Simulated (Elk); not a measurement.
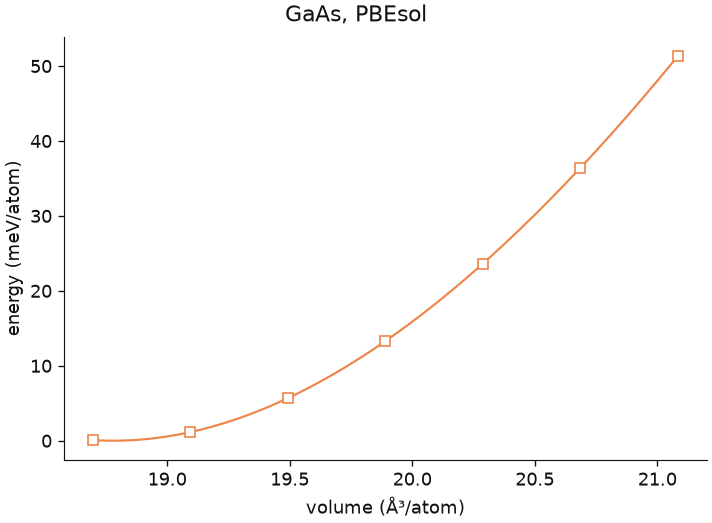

The plot gives the computed energy against volume for GaAs, space group Pmm2 (No. 25).

Starting cell:
```
CELL_PARAMETERS angstrom
2.67506 0.00000 0.00000
0.00000 5.26948 0.00000
0.00000 0.00000 2.82210
ATOMIC_POSITIONS crystal
As 0.00000 0.00000 0.00061
Ga 0.00000 0.50000 0.64939
```

Computed with Elk 11.2.3 (patched build): all-electron LAPW DFT, no spin polarisation; energies at scaled volumes of the given cell, shape and fractions fixed, counted from the fit's minimum, third-order Birch-Murnaghan fit. Level: PBEsol.

k mesh 8×4×7; occupations Fermi–Dirac; smearing width 0.05 eV; potentials APW+lo converged; program settings rgkmax 10.

Q: What equilibrium volume and bulk modulus follow from the curve?

A: A third-order Birch–Murnaghan fit gives V0 = 18.78 Å³/atom, B0 = 72.2 GPa and B′ = 4.6.

Caveats: shape and atomic fractions are frozen while scaling, which makes layered, chain and framework solids too stiff.

Timing: the PBEsol equation of state behind this (2 atoms in its input) took 44 min (wall time) on 2 threads of Arm Neoverse V1. The host was shared with other jobs.
